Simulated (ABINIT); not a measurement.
# Band structure of SrGaSiH

SrGaSiH (space group P3m1, No. 156); a = 4.188 Å and c = 5.003 Å. The plot shows bands computed with LDA in ABINIT (a plane-wave cutoff of 1225 eV). Dots are the computed points. Zero is the top of the valence band.

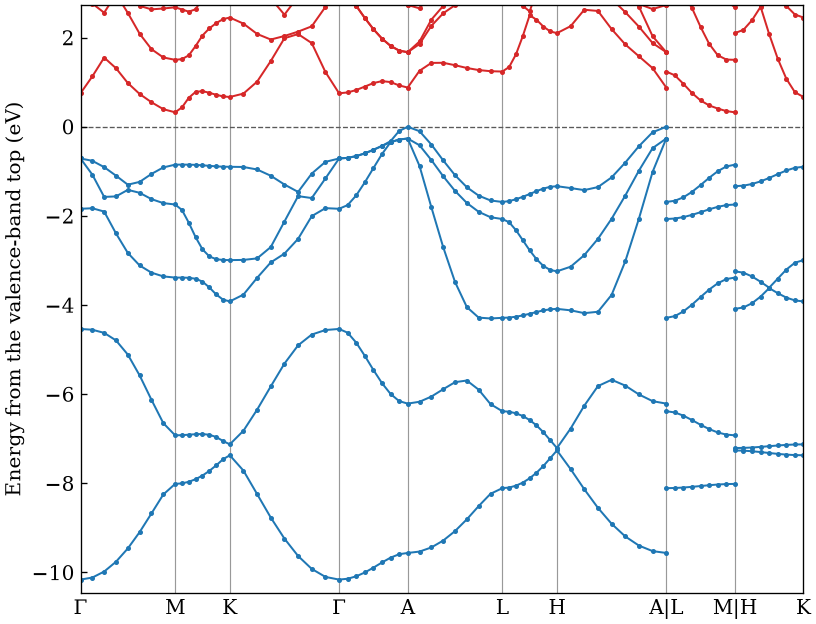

Along this path the valence-band top lies at A and the conduction-band bottom at M. That makes an indirect gap of 0.32 eV. Vertical transitions start at 0.88 eV, at A. The top valence bands (3 of them) reach down to −4.3 eV. A gap of 0.2 eV parts them from the next set. LDA as a rule gives too small a gap, so the measured one is probably larger.

```
point  highest filled (eV)  lowest empty (eV)  difference (eV)
    Γ                −0.71               0.75             1.46
    M                −0.85               0.32             1.17
    K                −0.90               0.67             1.57
    A                 0.00               0.88             0.88
    L                −1.69               1.24             2.93
    H                −1.33               2.10             3.43
```

Measured cost of this study's runs, whether or not they are used above (ABINIT, LDA, SrGaSiH, 4 atoms, cutoff 45 Ha), all on 4 MPI ranks of Arm Neoverse V1, shared host:

| run | k-mesh | wall time |
| --- | --- | --- |
| SCF | 6×6×4 | 55 s |
| bands | – | 85 s |

Each time is that of one step. Some steps read the files of earlier runs, which need not all be listed here.
